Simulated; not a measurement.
# HfB2: valence-band photoemission

Aim: the valence spectrum of HfB2 from He I to hard X-rays, and which orbitals make each feature.

Method: DFT, PBE, plane-wave PAW, default files, scalar-relativistic, in the first sound run; inputs show where later runs differ.

### 1. Starting point

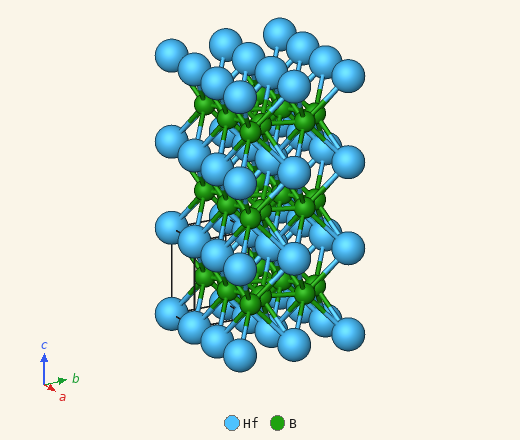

Start, viewed slightly off an axis; hafnium blue, boron green. 3×2×3 cells are drawn. Some periodic images of atoms are drawn too.

As a file:

```cif
data_structure
_symmetry_space_group_name_H-M 'P6/mmm'
_symmetry_Int_Tables_number 191
_cell_length_a 3.1400
_cell_length_b 3.1400
_cell_length_c 3.4800
_cell_angle_alpha 90.000
_cell_angle_beta 90.000
_cell_angle_gamma 120.000
_cell_volume 29.71
loop_
_atom_site_label
_atom_site_type_symbol
_atom_site_symmetry_multiplicity
_atom_site_Wyckoff_symbol
_atom_site_fract_x
_atom_site_fract_y
_atom_site_fract_z
_atom_site_occupancy
Hf1 Hf 1 a 0.00000 0.00000 0.00000 1
B1 B 2 d 0.66667 0.33333 0.50000 1
```

### 2. The base run

First the ground state, then the DOS by atom and shell, which the cross sections turn into spectra. The DOS is taken on a denser mesh than the density.

input.yaml reads:

```yaml
crystal:
  lattice:
    - [3.14, 0.0, 0.0]
    - [-1.57, 2.7193197679, 0.0]
    - [0.0, 0.0, 3.48]
  atoms:
    - { symbol: Hf, position: [0.0, 0.0, 0.0] }
    - { symbol: B, position: [0.6666666667, 0.3333333333, 0.5] }
    - { symbol: B, position: [0.3333333333, 0.6666666667, 0.5] }
kpoints:
  mp_grid: { grid: [12, 12, 10] }
  band_path:
    path:
      - [[0.0, 0.0, 0.0], [0.5, 0.0, 0.0], [0.333333, 0.333333, 0.0], [0.0, 0.0, 0.0], [0.0, 0.0, 0.5], [0.5, 0.0, 0.5], [0.333333, 0.333333, 0.5], [0.0, 0.0, 0.5]]
      - [[0.5, 0.0, 0.5], [0.5, 0.0, 0.0]]
      - [[0.333333, 0.333333, 0.5], [0.333333, 0.333333, 0.0]]
    npoints: 10
scf:
  occupations: { method: fermi_dirac, width: 0.05 }
  n_extra_bands: 10
hamiltonian:
  xc: pbe
  pseudopotentials: { kind: paw }
output:
  forces: true
  stress: true
  dos:
    projected: true
    de: 0.05
    e_range: [-30, 12]
    nscf_kmesh: { grid: [24, 24, 18] }
  fatbands: true
```

Launch:

```console
dft run input.yaml --threads 2 --pin off --max-ram 4096MiB --backend cpu --events-out ev --progress --plain --runs-dir out
```

Numbers of over 12 decimals in the logs are rounded to 6 here.

The program printed:

```text
scf.n_extra_bands = 10 over 16 filled bands (N_el = 32.0): the run solves 26 bands
Engine: dft, x86_64-unknown-linux-gnu
Pseudopotentials: kind: paw
Pseudopotential: Hf, paw, valence charge 26, recommended cutoff 420 eV (normal), Hf.paw
Pseudopotential: B, paw, valence charge 3, recommended cutoff 420 eV (normal), B.paw
Functional definition: PBE
  parameter kappa = 0.804
  parameter beta = 0.066725
  exchange = pbe_x(kappa = kappa, mu = beta*pi^2/3)
  correlation = pbe_c(beta = beta)
Crystal: 3 atoms, lattice volume = 29.715 Å³
Basis set: ecut = 420 eV, 563 PW (Γ), exchange–correlation on 48×48×48 points (8 copies of the dense FFT grid, shifted against one another)
Bands: 26, of which v1, the nominal top of the filled ones, is band 16 counted from 1 (15 counted from 0)
Symmetry: 24 space group operations
Space group: P6/mmm (ITA 191), of the structure as read, at distance tolerance 3.1e-5 Å
k-points: 114 of 1440
Non-local potential: Hf, projectors of the file, l = 0: 3, l = 1: 2, l = 2: 2, l = 3: 3
Non-local potential: B, projectors of the file, l = 0: 2, l = 1: 2, l = 2: 1
PAW form: soft (Blöchl's): semilocal exchange-correlation on the pseudo side does not see the compensation charge
PAW one-centre angular grid: Hf, 590 points (default); XC on 64 Gauss nodes
PAW one-centre angular grid: B, 110 points (default); XC on 64 Gauss nodes
Initial density: superposition of atomic densities (neutral atoms: chi_scale 0, normalization atom), corrected by the library's trained network
Initial wavefunctions: pseudopotential atomic-orbital guess
Functional: x = pbe(κ = 0.804, μ = 0.219515), c = pbe(β = 0.066725)
SCF iter   1: F=—  HF=-16036.217437 eV  |F-HF|=—  |Δ(HF+E_count)|=         —  Δρ=1.67e-3  dr2=1.18e-3  ethr=1.77e-3  ⟨swp⟩=5.0  Hψ=11803  notcnv=0  defer=81
preconditioner: auto → none  [insulator: Δε(μ)=0.176 eV  Ē_g=21.461 eV  σ=0.050 eV  W_gap=0.51  n_scr=8 (ndim 8)  ℏωp=37.3 eV  f_vac=0.000  D(μ)=0.34/eV (n_scr^D=0)  ε∞_Penn≈4.0]
SCF iter   2: F=—  HF=-16036.216848 eV  |F-HF|=—  |Δ(HF+E_count)|=   5.89e-4  Δρ=6.79e-4  dr2=1.74e-4  ethr=3.70e-6  ⟨swp⟩=2.5  Hψ=5260  notcnv=0  defer=178
SCF iter   3: F=—  HF=-16036.216799 eV  |F-HF|=—  |Δ(HF+E_count)|=   4.90e-5  Δρ=2.09e-4  dr2=9.16e-6  ethr=5.43e-7  ⟨swp⟩=2.1  Hψ=3911  notcnv=0  defer=178
SCF iter   4: F=—  HF=-16036.216810 eV  |F-HF|=—  |Δ(HF+E_count)|=   1.08e-5  Δρ=6.72e-5  dr2=1.33e-6  ethr=2.86e-8  ⟨swp⟩=2.0  Hψ=4474  notcnv=0  defer=178
iter 5 did not close the SCF: its close was put off for the readings that it lacked (scf_convergence_deferred on its scf_iter line)
SCF iter   5: F=-16036.216810 eV  HF=-16036.216810 eV  |F-HF|=6.42e-9  |Δ(HF+E_count)|=   2.84e-7  Δρ=1.71e-5  dr2=4.22e-8  ethr=4.15e-9  ⟨swp⟩=2.0  Hψ=4237  notcnv=0  defer=178
SCF iter   6: F=-16036.216810 eV  HF=-16036.216810 eV  |F-HF|=7.80e-10  |Δ(HF+E_count)|=   1.21e-8  Δρ=1.09e-6  dr2=2.53e-10  ethr=1.32e-10  ⟨swp⟩=5.8  Hψ=11640  notcnv=0
SCF 1 converged in 6 iterations: F = -16036.216810 eV  dr2 = 2.53e-10
  greatest PAW one-centre occupation: 0.998 electrons in one spin orbital (limit 2), on the Hf atom at site 0 (counted from 0), in its partial waves of l = 0
NSCF: frozen V_eff on 93 k-points
NSCF: frozen V_eff on 610 k-points
SCF converged after 6 iterations
Free energy (F): -16036.216810 eV
Harris-Foulkes:  -16036.216810 eV  (|F-HF|=7.80e-10)
Internal energy: -16036.214074 eV  (E = F + TS)
E sigma→0 (E₀):  -16036.215442 eV
Entropy (-TS):   -0.002736 eV (-0.912 meV/atom)
Fermi energy:    20.653729 eV
--- Per-component energies (eV) ---
  E_band       = 128.569293
  E_kinetic    = 525.979556
  E_local      = -5276.201480  (includes V_loc(G=0)·N_el)
  E_nonlocal   = -1221.815549
  E_hartree    = 2515.305092
  E_xc         = -367.037488
  E_vxc        = -346.333953  (∫ρ·V_xc dr)
  E_paw        = -7085.441630  (= ΣΔE_a)
  E_vpaw       = 1416.330691  (= ΣTr[D̂ρ^β])
  E_aug_tail   = -0.000008  (compensation charges beyond the density's cutoff)
  E_ewald      = -5127.002568
  E_smearing   = -0.002736  (= −TS)
  E_closure    = 0.000000  (closes the sum)
  Σ components = -16036.216810   (vs F -16036.216810, Δ=0.00e0)
--- Forces (eV/Å), atoms counted from 1 ---
  atom   1  Hf    -0.00000000    -0.00000000     0.00000000
  atom   2  B      0.00000000     0.00000000     0.00000000
  atom   3  B     -0.00000000    -0.00000000     0.00000000
  max |Σ_I F_I| component: 1.85e-17 eV/Å
--- Stress (GPa, compression-positive) ---
        1.346404      -0.000000       0.000000
       -0.000000       1.346404       0.000000
        0.000000       0.000000       1.361729
  P = ⅓ Tr σ = 1.3515 GPa (13.515 kbar)
--- Band table (eV; the first three rows and the last of 114) ---
  k-point 0: bands = [... 12 lower, 17.4977, 17.5985, 17.5985, 17.7696, 24.5129, 24.5129, 25.1419, 25.1419, ... 6 higher]
  k-point 1: bands = [... 12 lower, 16.3450, 17.7013, 17.7013, 18.8673, 23.4842, 23.4842, 24.8041, 24.8041, ... 6 higher]
  k-point 2: bands = [... 12 lower, 15.0309, 18.0029, 18.0029, 20.0639, 22.3518, 22.3518, 23.9588, 23.9588, ... 6 higher]
  k-point 113: bands = [... 12 lower, 11.4057, 15.0078, 17.3397, 17.3397, 24.9612, 25.9238, 27.4140, 27.4140, ... 6 higher]
```

The job ended after 5.2 s (2 threads of Intel Xeon 6975P-C (Granite Rapids), shared host; peak memory 0.53 GiB).

In the SCF lines HF is the Harris–Foulkes energy and dr2 the Hartree energy of the density residual, in eV; the loop may stop once dr2 is under the threshold and the program's other checks hold. Hψ counts applications of the Hamiltonian.

This step gave:

- free energy: -16036.2168 eV
- energy at zero smearing: -16036.2154 eV
- smearing term TS: 0.002736 eV
- Fermi energy: 20.65 eV
- symmetry operations: 24
- pressure: 1.352 GPa
- zero of energy: Fermi level
- share of occupied states in no projected shell: 0.0011 of the occupied states in the window
- DOS at the Fermi level: 0.2638 states/eV/cell

Electronic bands along the path, in eV, zero at the Fermi level; # counts the bands kept:

| point | #9 | #10 | #11 | #12 | #13 | #14 | #15 | #16 |
| --- | --- | --- | --- | --- | --- | --- | --- | --- |
| Γ | -3.08 | -2.98 | -2.98 | -2.81 | 3.93 | 3.93 | 4.56 | 4.56 |
| M | -9.06 | -4.21 | -3.46 | -2.94 | 2.09 | 2.64 | 5.48 | 5.62 |
| K | -8.32 | -7.81 | -2.65 | -2.65 | 1.66 | 1.66 | 3.37 | 9.31 |
| Γ | -3.08 | -2.98 | -2.98 | -2.81 | 3.93 | 3.93 | 4.56 | 4.56 |
| A | -8.43 | -1.22 | -1.22 | 0.23 | 0.23 | 0.91 | 0.91 | 2.14 |
| L | -7.53 | -5.05 | -4.79 | -2.75 | 3.96 | 4.07 | 6.15 | 7.10 |
| H | -9.17 | -5.57 | -3.24 | -3.24 | 4.38 | 5.34 | 6.83 | 6.83 |
| A | -8.43 | -1.22 | -1.22 | 0.23 | 0.23 | 0.91 | 0.91 | 2.14 |
| jump to L | -7.53 | -5.05 | -4.79 | -2.75 | 3.96 | 4.07 | 6.15 | 7.10 |
| M | -9.06 | -4.21 | -3.46 | -2.94 | 2.09 | 2.64 | 5.48 | 5.62 |
| jump to H | -9.17 | -5.57 | -3.24 | -3.24 | 4.38 | 5.34 | 6.83 | 6.83 |
| K | -8.32 | -7.81 | -2.65 | -2.65 | 1.66 | 1.66 | 3.37 | 9.31 |

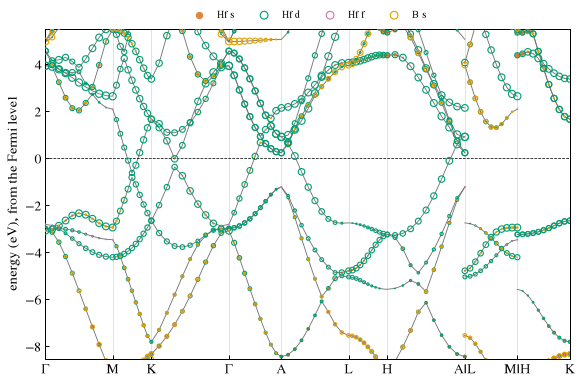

Electronic bands along the path; dots are coloured as in the legend, and their area grows with the weight.

The DOS has structure finer than the step of the table below, so its rows give means over 2 eV, whole bins alone (the curve runs from -15.3 to 11.9 eV). Peaks (eV: height): total -11.8: 112; Hf 4f -11.8: 111; B 2p -3.8: 1.94, -3.0: 1.09, 7.5: 0.600, 10.9: 0.649; Hf 5d -3.8: 0.914, -3.0: 0.649, 4.4: 1.15, 6.4: 0.862; B 2s -11.9: 0.394, -10.4: 0.325, 6.5: 0.313, 7.4: 0.392.

* holds the states left over by the projection beside any projected weight of its own. The DOS by E, zero at the Fermi level; means over each step; values in states/eV/cell:

| E (eV) | total | Hf 4f | B 2p | Hf 5d | B 2s | Hf 6s | Hf 6p* |
| --- | --- | --- | --- | --- | --- | --- | --- |
| -14 | 0.0447 | 0 | 0.00366 | 0.00107 | 0.0217 | 0.0176 | 5.2e-4 |
| -12 | 7.38 | 6.97 | 0.100 | 0.0442 | 0.199 | 0.0590 | 0.0161 |
| -10 | 0.571 | 0.0132 | 0.180 | 0.137 | 0.206 | 0.0196 | 0.0151 |
| -8 | 0.582 | 0.00591 | 0.295 | 0.109 | 0.141 | 0.0178 | 0.0137 |
| -6 | 0.845 | 0.00353 | 0.547 | 0.167 | 0.0735 | 0.0376 | 0.0167 |
| -4 | 1.56 | 0.00381 | 1.01 | 0.446 | 0.0357 | 0.0261 | 0.0346 |
| -2 | 0.894 | 0.00189 | 0.354 | 0.511 | 0.00503 | 0.00763 | 0.0141 |
| 0 | 0.339 | 7.0e-4 | 0.0925 | 0.237 | 0.00124 | 0.00247 | 0.00550 |
| 2 | 1.04 | 0.00165 | 0.283 | 0.661 | 0.0499 | 0.0136 | 0.0314 |
| 4 | 1.50 | 0.00110 | 0.302 | 0.981 | 0.114 | 0.0422 | 0.0631 |
| 6 | 1.73 | 9.4e-4 | 0.422 | 0.842 | 0.244 | 0.124 | 0.0952 |
| 8 | 1.61 | 6.4e-4 | 0.543 | 0.437 | 0.325 | 0.154 | 0.150 |
| 10 | 1.29 | 3.7e-4 | 0.472 | 0.201 | 0.218 | 0.147 | 0.255 |

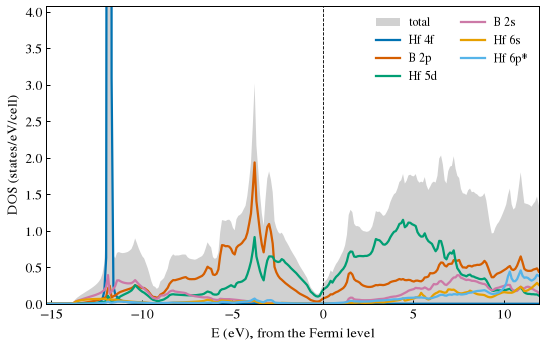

DOS, plotted against E. The peaks of deep states run off the scale.

This run's widths, added to any smearing of the DOS itself: Gaussian 0.1 eV, Lorentzian 0.2 eV. The intensity by binding energy, zero at the Fermi level; values in % of the maximum within 13 eV:

| binding energy (eV) | 21.2 eV | 150 eV | 900 eV | 1486.7 eV | 9251.7 eV |
| --- | --- | --- | --- | --- | --- |
| 0 | 7.89 | 0.0149 | 0.0257 | 0.0410 | 0.287 |
| 2 | 53.2 | 0.0540 | 0.122 | 0.222 | 1.83 |
| 4 | 82.0 | 0.116 | 0.142 | 0.245 | 2.00 |
| 6 | 27.2 | 0.0901 | 0.0794 | 0.109 | 0.666 |
| 8 | 22.9 | 0.169 | 0.139 | 0.164 | 0.635 |
| 10 | 23.1 | 0.504 | 0.470 | 0.503 | 1.10 |
| 12 | - | 30.9 | 30.9 | 30.9 | 31.2 |
| 14 | - | 0.262 | 0.260 | 0.260 | 0.285 |

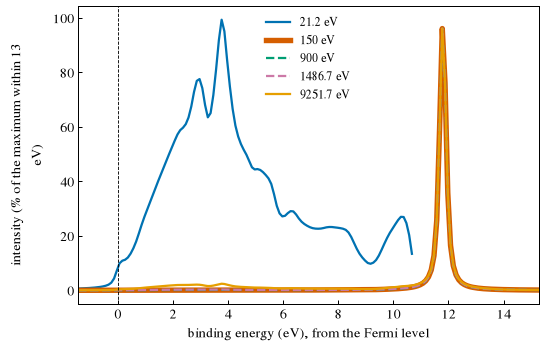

Intensity, plotted against binding energy.

Maxima picked by a test of local sharpness, so broad peaks and shoulders can be missing; peaks within 0.45 eV of a curve's cut are left out. Valence peaks, by row:

| photon energy (eV) | binding energy (eV) | height (% of the maximum within 13 eV) | main shell | its share (%) |
| --- | --- | --- | --- | --- |
| 21.2 | 7.7 | 23.26 | B 2p | 46.06 |
| 21.2 | 6.3 | 29.17 | B 2p | 49.82 |
| 21.2 | 3.8 | 100 | Hf 5d | 55.86 |
| 21.2 | 2.95 | 77.89 | Hf 5d | 63.57 |
| 150 | 11.8 | 100 | Hf 4f | 99.93 |
| 900 | 11.8 | 100 | Hf 4f | 99.97 |
| 1487 | 11.8 | 100 | Hf 4f | 99.96 |
| 9252 | 11.8 | 100 | Hf 4f | 99.54 |

The intensity has structure finer than the step of the table below, so its rows give means over 1 eV, whole bins alone (the curve runs from -15.3 to 1.43 eV). Peaks (eV: height): Hf L-beta5 -3.1: 100.0; B K -3.8: 99.5; B K, E along x -10.3: 23.7, -3.8: 63.5; B K, E along y -10.3: 23.7, -3.8: 63.5; B K, E along z -3.8: 171, -3.0: 118.

Shapes are the site's partial DOS without matrix elements, which overweights lines from ligand s bands. Intensity against emission energy less the core level's binding energy, zero at the Fermi level; means over each step; values in % of the unpolarised maximum:

| emission energy less the core level's binding energy (eV) | Hf L-beta5 | B K | B K, E along x | B K, E along y | B K, E along z |
| --- | --- | --- | --- | --- | --- |
| -14 | 14.3 | 0.169 | 0.213 | 0.213 | 0.0818 |
| -13 | 19.2 | 1.77 | 2.33 | 2.33 | 0.654 |
| -12 | 25.7 | 7.35 | 9.66 | 9.66 | 2.74 |
| -11 | 32.8 | 12.0 | 17.5 | 17.5 | 0.997 |
| -10 | 38.7 | 14.0 | 20.8 | 20.8 | 0.269 |
| -9 | 43.8 | 10.1 | 14.9 | 14.9 | 0.436 |
| -8 | 50.0 | 22.2 | 30.2 | 30.2 | 6.08 |
| -7 | 58.5 | 25.0 | 28.7 | 28.7 | 17.5 |
| -6 | 69.8 | 35.1 | 39.4 | 39.4 | 26.5 |
| -5 | 83.2 | 52.0 | 58.7 | 58.7 | 38.5 |
| -4 | 95.2 | 78.6 | 59.5 | 59.5 | 117 |
| -3 | 99.4 | 55.9 | 36.6 | 36.6 | 94.5 |
| -2 | 92.2 | 19.5 | 12.7 | 12.7 | 33.0 |
| -1 | 75.3 | 7.39 | 4.32 | 4.32 | 13.5 |
| 0 | 55.5 | 1.68 | 0.865 | 0.865 | 2.96 |

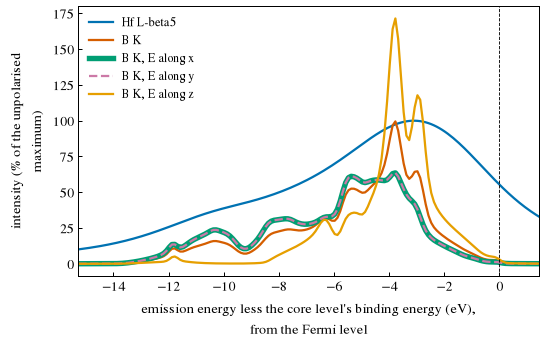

Intensity against emission energy less the core level's binding energy.

Window up to 11.9 eV. Shell moments, by row:

| element | shell | occupied states an atom | centre of occupied part (eV) | rms width of occupied part (eV) | centre up to the window's top (eV) | rms width up to the window's top (eV) |
| --- | --- | --- | --- | --- | --- | --- |
| Hf | 6s | 0.3724 | -8.789 | 3.569 | 4.294 | 7.83 |
| Hf | 6p* | 0.2241 | -6.471 | 3.349 | 6.824 | 5.777 |
| Hf | 5d | 2.995 | -4.423 | 2.956 | 2.073 | 5.128 |
| Hf | 4f | 13.99 | -11.78 | 0.3146 | -11.77 | 0.5552 |
| B | 2s | 0.6822 | -9.504 | 2.451 | 0.8744 | 8.707 |
| B | 2p | 2.522 | -5.319 | 2.59 | 0.5814 | 6.785 |

Table of broadened DOS, unweighted empty DOS by E, zero at the Fermi level; read off at these points:

| E (eV) | broadened DOS, unweighted empty DOS (states/eV/cell) |
| --- | --- |
| 0.0 | 0.163 |
| 1.0 | 0.691 |
| 2.0 | 1.05 |
| 3.0 | 1.21 |
| 4.0 | 1.53 |
| 5.0 | 1.74 |
| 6.0 | 1.66 |
| 7.0 | 1.84 |
| 7.2 | 1.85 |
| 8.0 | 1.54 |
| 9.0 | 1.35 |
| 10.0 | 1.29 |
| 10.9 | 1.52 |
| 11.0 | 1.52 |

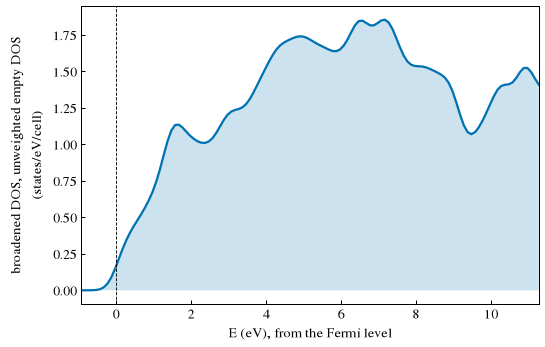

Broadened DOS, unweighted empty DOS, plotted against E.

The spectra weight each projected shell by its atomic cross section (Dirac–Hartree–Slater) and angular factor, for linear light with the analyser at 54.7° from the polarisation. Broadening, on top of any smearing of the DOS itself: a Gaussian of 0.1 eV and a Lorentzian of 0.2 eV plus 0 times the binding energy (full widths), Fermi edge at 300 K. Curves are cut 10 eV under the photon energy, above any shell that the free atom's threshold puts out of reach, or at the lower edge of the window: 10.7 eV at 21.2 eV, 15.3 eV at 150 eV, 15.3 eV at 900 eV, 15.3 eV at 1486.7 eV and 15.3 eV at 9251.7 eV. A star in tables and legends marks shells that hold the states left over by the projection (0.1 % of the filled ones), a stand-in for orbitals that the files don't project on. Dipole terms alone, which is rough above 3 keV; no background, satellites or final-state effects.

Share of each shell in the spectrum's area (%), by photon energy:

| shell | 21.2 eV | 150 eV | 900 eV | 1486.7 eV | 9251.7 eV |
| --- | --- | --- | --- | --- | --- |
| Hf 6s | 0.0 | 0.0 | 0.0 | 0.1 | 2.4 |
| Hf 5d | 60.1 | 0.3 | 1.5 | 2.8 | 19.8 |
| Hf 4f | 0.0 | 98.2 | 98.3 | 96.9 | 76.8 |
| B 2s | 3.2 | 1.0 | 0.2 | 0.2 | 0.6 |
| B 2p | 36.5 | 0.5 | 0.0 | 0.0 | 0.0 |

The DOS rests on a finite mesh, so a small value at the Fermi level is uncertain. At the Fermi level the DOS is 0.26 states/eV a cell, and on the broadened curves Hf 5d holds 71 % of the total there.

(Part 1 of 3 ends here.)

[Logs are printed without paths, hosts, clocks, repeated set-up lines and the standing remarks that a program may print on its own settings, such as how far it seeks lower states.]

[Hosts, paths, dates, database ids (printed as entryN), source tags and the programs' standing remarks are cut or masked in the printed files.]

[Maps of the electrostatic potential energy from the program leave out the sawtooth potential of an applied field or a dipole correction, so their vacuum need not be flat; work functions include it.]

[Peak lists hold at most the 14 tallest peaks of each spectrum; further lines can be left out.]
